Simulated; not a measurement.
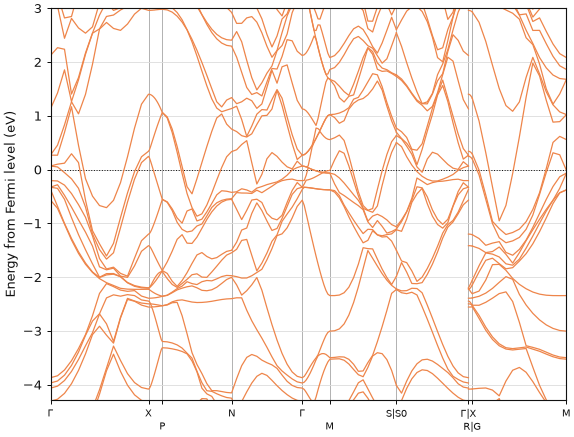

Band structure. Energies are counted from the Fermi level.

Which Bravais lattice do the labels of the path belong to?

A body-centred tetragonal lattice: the path Γ–X–P–N–Γ–M–S|S0–Γ|X–R|G–M runs through the special points of its Brillouin zone.

This input was run:

```
crystal:
  lattice:
    - [-1.612288414, 1.612288414, 8.0978839236]
    - [1.612288414, -1.612288414, 8.0978839236]
    - [1.612288414, 1.612288414, -8.0978839236]
  atoms:
    - { symbol: Ta, position: [0.5996898566, 0.5996898566, 0.0] }
    - { symbol: Ta, position: [0.4003101434, 0.4003101434, 0.0] }
    - { symbol: W, position: [0.0, 0.0, 0.0] }
    - { symbol: W, position: [0.2028843424, 0.2028843424, 0.0] }
    - { symbol: W, position: [0.7971156576, 0.7971156576, 0.0] }
basis:
  ecutwfc: 420
kpoints:
  mp_grid: { grid: [16, 16, 16] }
  band_path:
    path:
      - [[0.0, 0.0, 0.0], [0.0, 0.0, 0.5], [0.25, 0.25, 0.25], [0.0, 0.5, 0.0], [0.0, 0.0, 0.0], [0.5, 0.5, -0.5], [0.2599102, 0.7400898, -0.2599102]]
      - [[-0.2599102, 0.2599102, 0.2599102], [0.0, 0.0, 0.0]]
      - [[0.0, 0.0, 0.5], [-0.0198204, 0.0198204, 0.5]]
      - [[0.5, 0.5, -0.0198204], [0.5, 0.5, -0.5]]
    npoints: 14
hamiltonian:
  xc: pbe
scf:
  occupations: { method: gaussian, width: 0.1 }
  n_extra_bands: 12
output:
  forces: true
  stress: true
  eigenvalues: true
  populations: true
  dos: { projected: true, de: 0.02, nscf_kmesh: { grid: [20, 20, 20] } }
  bader: true
  write_density: true
  write_potential: true
  elf: true
  volumetric_format: npy
```

Launched with:
```bash
dft run input.yaml --threads 1 --pin off --max-ram 2560MiB --backend cpu --events-out ev --progress --plain --runs-dir out
```

Does this material conduct, going by its bands?

A metal: bands cross the Fermi level along this path.

Which levels at Γ lie nearest to the Fermi level?

At Γ the nearest levels lie 0.20 eV below and 0.07 eV above the Fermi level.

The structure is an invented one, so it need not be a known or stable phase. Spin-orbit coupling is left out, which matters for W and Ta.

Time and hardware: the PBE single point behind this (5 atoms in its input) took 8.5 min of wall time on one thread of Intel Xeon at 2.5 GHz (Skylake/Cascade Lake), with a peak memory of 1.7 GiB. The host was shared with other jobs. The program was a development build.
